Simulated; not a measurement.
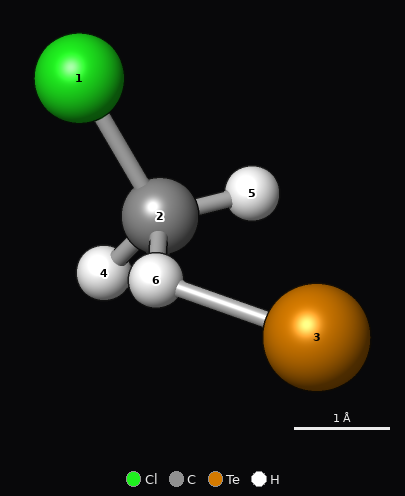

Figure 1. The input geometry (ball-and-stick view, seen at a tilt; atoms are numbered from 1 in the order of the input).

## Run report: CH3ClTe, single-point calculation

System: CH3ClTe.
Method: RHF-CCSD(T), frozen core/def2-TZVPP.

The geometry comes from this level: PBE0-D4/def2-TZVP.

Input
```yaml
crystal:
  periodic: [false, false, false]
  atoms:
    - {symbol: Cl, position_ang: [-1.988910, 0.108328, -1.181370]}
    - {symbol: C, position_ang: [-0.395668, -0.204072, -0.535831]}
    - {symbol: Te, position_ang: [0.399509, 0.755976, 1.812989]}
    - {symbol: H, position_ang: [-0.034721, -1.186693, -0.833995]}
    - {symbol: H, position_ang: [0.299139, 0.572157, -0.834510]}
    - {symbol: H, position_ang: [-0.579205, -0.380311, 0.605260]}
basis:
  gaussian: {orbitals: def2-TZVPP}
correlation: {method: ccsd_t}
```

Launched with:
```bash
dft run in.yaml --threads 2 --pin off --events-out ev --progress --plain --max-ram 4352MiB
```

Log
```
Functional definition: HF
  name "HF"
  cite "Fock, Z. Phys. 61, 126 (1930) doi:10.1007/BF01340294"
  parent pbe
  exchange = exact_x
  correlation = 0
1148 factors; integrals over basis functions are off by at most 1.1e-3 eV
mean field evaluation 1: about -20844.2641 eV, gradient 1.7e1 eV
mean field evaluation 2: about -20844.4058 eV, gradient 1.7e1 eV
mean field evaluation 4: about -20845.6988 eV, gradient 4.0e0 eV
mean field evaluation 8: about -20845.7511 eV, gradient 3.6e-1 eV
mean field evaluation 16: about -20845.7530 eV, gradient 3.1e-6 eV
mean field evaluation 32: about -20842.7643 eV, gradient 2.9e-1 eV
mean field evaluation 64: about -20842.7031 eV, gradient 7.4e-3 eV
mean field -20845.75296541 eV, -766.0672917199 hartree, gradient 3.1e-6 eV, S^2 0.000000; 2 other end points of the search recorded, 0 dependent functions left out; unrestricted orbitals would lower it
determinant -20845.75296541 eV, -766.0672917199 hartree, with singles and doubles -20868.57477199 eV, -766.9059776427 hartree
determinant -20842.75902585 eV, -765.9572664705 hartree, with singles and doubles -20865.85917862 eV, -766.8061814270 hartree
determinant -20842.70297144 eV, -765.9552065091 hartree, with singles and doubles -20865.86423143 eV, -766.8063671142 hartree
10 core orbitals not correlated: weight in the atoms' cores, before any rotation towards them, 1.000 or more for the frozen orbitals, at most 0.000 for the correlated occupied ones
reference -20845.75296541 eV, -766.0672917199 hartree; 15, 15 occupied and 140, 140 virtual orbitals, 1148 factors
second order -22.42260216 eV of doubles, -0.00000000 eV of singles
cycle   1  -22.68284855 eV  change   -7.3e-1 eV  update   2.1e-2
cycle   2  -22.70979349 eV  change   -2.7e-2 eV  update   4.7e-3
cycle   3  -22.70937549 eV  change    4.2e-4 eV  update   2.9e-3
cycle   4  -22.70952413 eV  change   -1.5e-4 eV  update   1.7e-3
cycle   5  -22.70985404 eV  change   -3.3e-4 eV  update   1.4e-3
cycle   6  -22.70991764 eV  change   -6.4e-5 eV  update   1.0e-3
cycle   7  -22.71018478 eV  change   -2.7e-4 eV  update   5.4e-4
cycle   8  -22.71021094 eV  change   -2.6e-5 eV  update   2.4e-4
cycle   9  -22.71009711 eV  change    1.1e-4 eV  update   8.9e-5
cycle  10  -22.71006009 eV  change    3.7e-5 eV  update   3.3e-5
```

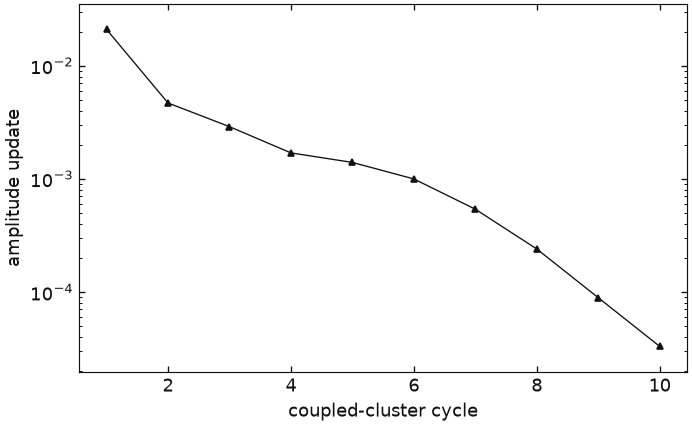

Figure 2. Convergence of the coupled-cluster equations: amplitude update against the coupled-cluster cycle. The residual falls at every step.

```
perturbative correction -0.74362314 eV, -0.0273276464 hartree
Total energy: -20869.20664864 eV, -766.9291986813 hartree
```

Key numbers

```tsv
quantity	value
outcome	converged
total energy	−20869.2066 eV
mean-field energy	−20845.7530 eV
CCSD correlation	−22.7101 eV
(T) correction	−0.7436 eV
T1 diagnostic	0.012
SCF solution under orbital rotations	stable within restricted orbitals
hardware	2 threads of Arm Neoverse V2, 108 GiB of memory available, shared host
wall time	73 s (CPU time 2.4 min)
peak memory	1.5 GiB
```
